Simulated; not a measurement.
## AgBr (Fm-3m): refractive index against wavelength

The refractive index of AgBr (Fm-3m) below the direct gap (2.61 eV on the mesh) is read from one computed spectrum, n = √(Re ε).

It takes space group Fm-3m (No. 225, cubic). Conventional cell: a = 5.740 Å, b = 5.740 Å, c = 5.740 Å, α = 90.00°, β = 90.00°, γ = 90.00°. Ag on site a has 6 Br at 2.87 Å as nearest neighbours. Br on site b has 6 Ag at 2.87 Å as nearest neighbours.

Method: PBE, independent particles, k-mesh 10×10×10 with interpolation inside its cells, Gaussian parameter 0.15 eV.

Launch of the response step: `dft run input.yaml --threads 4 --pin off --max-ram 8192MiB --backend cpu --events-out ev --progress --plain --runs-dir out`. The run took 8 s, on 4 threads of Arm Neoverse V1, on a shared host.

| wavelength (nm) | photon energy E (eV) | n |
| --- | --- | --- |
| 3000 | 0.413 | 2.5383 |
| 2000 | 0.620 | 2.5471 |
| 1550 | 0.800 | 2.5580 |
| 1310 | 0.946 | 2.5692 |
| 1064 | 1.165 | 2.5904 |
| 850 | 1.459 | ? |
| 700 | 1.771 | 2.6856 |

In the single-oscillator model n² − 1 = E₀E_d/(E₀² − E²), so 1/(n² − 1) = E₀/E_d − E²/(E₀E_d) is linear in E².

Working, on the rows shown:

| x = E² (eV²) | y = 1/(n² − 1) |
| --- | --- |
| 0.170801 | 0.183723 |
| 0.384302 | 0.182225 |
| 0.639837 | 0.180396 |
| 0.895757 | 0.178546 |
| 1.35784 | 0.175126 |
| 3.13716 | 0.160967 |

Means: x̄ = 1.0976, ȳ = 0.17683. Σ(x − x̄)(y − ȳ) = -0.04501, Σ(x − x̄)² = 5.846. Slope = -0.04501 / 5.846 = -0.0077; intercept = ȳ − slope · x̄ = 0.18528. Turned back into n, the line misses the rows shown by at most 0.0019.

Problem. What does the fit predict for the withheld row, and how well does it do?

Solution. At x = 2.1276 the line gives y = 0.1689, that is 2.6307. The run gave 2.6285, so the interpolation is off by 0.0022, 1.5 % of the range in the table.

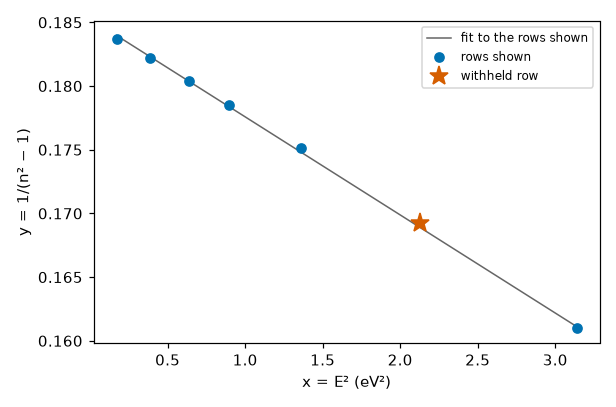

Refitted with all rows, the slope is -0.007657 and the intercept 0.18528. These give E₀ = √(intercept/−slope) = 4.92 eV and E_d = E₀/intercept = 26.6 eV; E₀ is 1.9 times the direct gap. The electronic limit at long wavelengths, without lattice vibrations, is n = √(1 + 1/intercept) = 2.529. The cell comes from an older database entry, whose edges can be off by a per cent or so. Excitons are left out and so are local fields; PBE gaps are as a rule too small. Spin-orbit coupling is left out.
